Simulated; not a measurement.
**Run report: Eu₃Ag, single-point calculation (part 1 of 4)**

- system: Eu₃Ag (Pm-3m, 4 atoms in the cell)
- method: DFT, LDA, PAW with the program's default frozen-core files, scalar-relativistic, spin-polarised

The structure derives from a Materials Project entry. It belongs to a series of runs on one base structure; here: total moment held at 7.36 μB, PAW files. Figures and captions count atoms from 1; the log counts them from 0 in places.

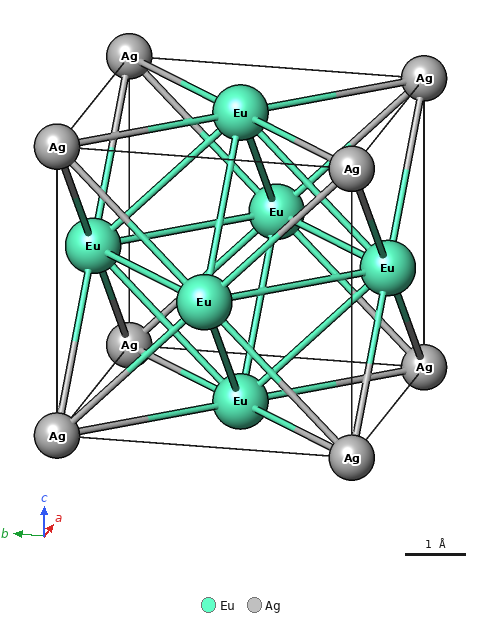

The input geometry (ball-and-stick view of the cell of the calculation, seen at an oblique angle). Near neighbours in the crystal (not all of them lie inside the picture): Eu has 4 Ag at 3.61 Å and 8 Eu at 3.61 Å; Ag has 12 Eu at 3.61 Å.

Results in brief

| quantity | value |
| --- | --- |
| outcome | converged |
| space group (tolerance 0.01 Å) | Pm-3m (221) |
| electrons treated | 70 |
| free energy | −33154.9322 eV |
| Fermi energy | 10.670 eV |
| net moment of the cell | 7.36 μB |
| integrated absolute moment | 21.04 μB |
| pressure | −3.71 GPa |
| largest force (length of the vector) | under 0.001 eV/Å |
| hardware | 2 threads of Intel Xeon @ 2.50GHz (Skylake/Cascade Lake), 189 GiB of memory available, shared host |
| wall time | 6.7 min (CPU time 12 min) |
| peak memory | 0.9 GiB |

Warnings of the run: the state was not tested for a lower one; the SCF threshold is looser than advised for the printed stress.

Input
```yaml
crystal:
  lattice:
    - [5.103738, 0.0, 0.0]
    - [0.0, 5.103738, 0.0]
    - [0.0, 0.0, 5.103738]
  atoms:
    - { symbol: Eu, position: [0.0, 0.5, 0.5], spin: 2.453 }
    - { symbol: Eu, position: [0.5, 0.0, 0.5], spin: 2.453 }
    - { symbol: Eu, position: [0.5, 0.5, 0.0], spin: 2.454 }
    - { symbol: Ag, position: [0.0, 0.0, 0.0] }
magnetization:
  spin_polarized: true
  initial_magnetization: 7.36
  spin_locking: { lock_magnetization: hard }
kpoints:
  mp_grid: { grid: [6, 6, 6] }
scf:
  occupations: { method: fermi_dirac, width: 0.08 }
hamiltonian:
  xc: lda
  pseudopotentials: { kind: paw }
output:
  forces: true
  stress: true
  eigenvalues: true
  write_density: true
  write_potential: true
  elf: true
  volumetric_format: npy
```

Command:
```bash
dft run input.yaml --threads 2 --pin off --max-ram 6144MiB --backend cpu --events-out ev --progress --plain --runs-dir out
```

What the program printed
```
Warning: where an SCF of this run starts from atoms to list the orders of its open shells, Eu (sites 0, 1, from 0) starts with 6.32 μB on its 4f shell, in the place of the 2.45 μB that the deck gives it: an open f shell starts with all that it can hold by Hund's first rule. To start from spheres of the given moment, type scf.initial_density.shell_occupations: []
Warning: where an SCF of this run starts from atoms to list the orders of its open shells, Eu (site 2, from 0) starts with 6.32 μB on its 4f shell, in the place of the 2.45 μB that the deck gives it: an open f shell starts with all that it can hold by Hund's first rule. To start from spheres of the given moment, type scf.initial_density.shell_occupations: []
Warning: output.stress: scf.convergence.dr2_threshold = 1e-7 eV (the SCF's general default) is looser than the 4e-10 eV advised for a printed stress (1e-10 eV for each atom of the cell: 4). What an SCF threshold leaves in a stress goes as its square root, and in the free energy as the threshold itself, and one threshold admits the most on a small cell: of the crystals measured, under no hybrid functional and no lock of the moments, on runs that ended without the residual-converged pass, on stresses that held no estimate of that error, the worst erred by over 100 MPa in a component at 1e-7 eV an atom and by under 5 at 1e-10. Set scf.convergence.dr2_threshold to 4e-10 eV or tighter. The threshold is an SCF's pass mark: one that does not reach it within its budget of iterations ends unconverged, or closes short of it on a stop that the run arms, and scf.convergence.dr2_threshold's page says what that costs each kind of run
band count auto-derived: 54 (N_el = 70.0; filled up to band 39; 47 by the electrons, moments and atoms)
Engine: dft, x86_64-unknown-linux-gnu
Pseudopotentials: kind: paw
Pseudopotential: Eu, paw, valence charge 17, recommended cutoff 420 eV (normal), Eu.paw
Pseudopotential: Ag, paw, valence charge 19, recommended cutoff 420 eV (normal), Ag.paw
Functional definition: SPW92
  exchange = slater_x
  correlation = pw_c
Crystal: 4 atoms, lattice volume = 132.943 Å³
Basis set: ecut = 420 eV, 2553 PW (Γ)
Bands: 54, of which v1, the nominal top of the filled ones, is band 35 counted from 1 (34 counted from 0)
Symmetry: 16 space group operations
Space group: P4/mmm (ITA 123), of the structure as read, at distance tolerance 5.1e-5 Å
Magnetic group: BNS 123.339 (UNI 999), of the structure as read, at distance tolerance 5.1e-5 Å
k-points: 40 of 216
Non-local potential: Eu, projectors of the file, l = 0: 3, l = 1: 2, l = 2: 2, l = 3: 3
Non-local potential: Ag, projectors of the file, l = 0: 3, l = 1: 2, l = 2: 2, l = 3: 1
PAW form: soft (Blöchl's): semilocal exchange-correlation on the pseudo side does not see the compensation charge
PAW frozen core: Eu, regenerated for the run's functional, and the local potential with it (the file was generated under x = pbe(κ = 0.804, μ = 0.2195149727645171), c = pbe(β = 0.06672455060314922))
PAW frozen core: Ag, regenerated for the run's functional, and the local potential with it (the file was generated under x = pbe(κ = 0.804, μ = 0.2195149727645171), c = pbe(β = 0.06672455060314922))
PAW one-centre angular grid: Eu, 590 points (default); XC on 64 Gauss nodes
PAW one-centre angular grid: Ag, 590 points (default); XC on 64 Gauss nodes
Initial density: superposition of atomic densities (chi_scale 0.1, normalization cell)
Starting moments: Σ|m| = 7.36 μB on 3 of 4 sites
Initial wavefunctions: pseudopotential atomic-orbital guess
Functional: x = slater, c = lda
```
